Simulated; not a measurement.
# Lattice vibrations of Cu₃Au along high-symmetry lines

Auricupride (Cu₃Au, space group Pm3̄m, No. 221); a = 3.783 Å. The plot shows phonons computed with PBE by density-functional perturbation theory on 4 × 4 × 4 wavevectors (a plane-wave cutoff of 420 eV and 8 × 8 × 8 k-points), at the computed lattice constants. The density of states is smoothed a little. Dots mark the points of the path between which the lines are smooth curves.

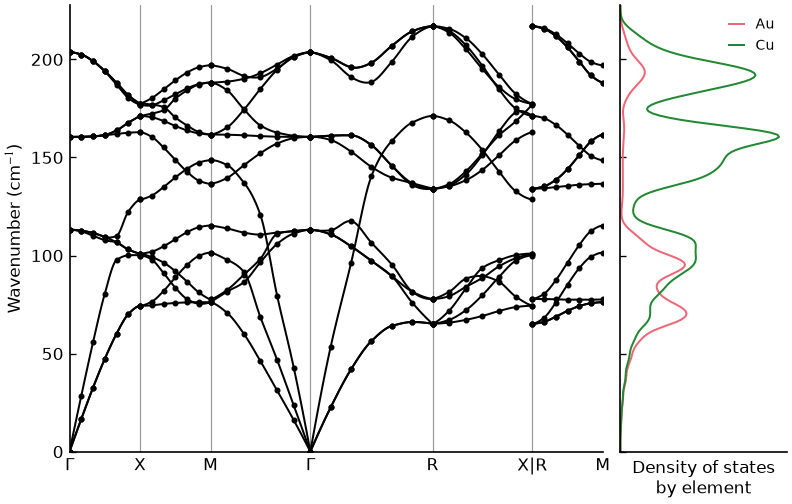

**How many atoms does the primitive cell hold, judging by the number of branches?** Four: there are 12 branches, three for each atom.

**What is the highest frequency on the path, in cm⁻¹ and in THz?** 217 cm⁻¹, which is 6.50 THz.

**Which of the acoustic branches coincide along a line from Γ?** Along Γ–X, for example, the two lowest branches coincide: they are the transverse acoustic pair, which reaches 74.4 cm⁻¹ at X.

**What do the slopes of the acoustic branches at Γ tell?** The slopes of the acoustic branches next to Γ give speeds of sound towards X of 2.3 km/s for the two transverse waves and 3.9 km/s for the longitudinal one.

Cost of the run (DFPT phonons and electron-phonon coupling, PBE, Cu3Au, 4 atoms, k-mesh 8×8×8, cutoff 420 eV, q-mesh 4×4×4, dense mesh 16×16×16): 81 s of wall time on 1 × NVIDIA GB200 (shared by up to 2 runs) with 16 threads of Arm Neoverse V2, shared host.
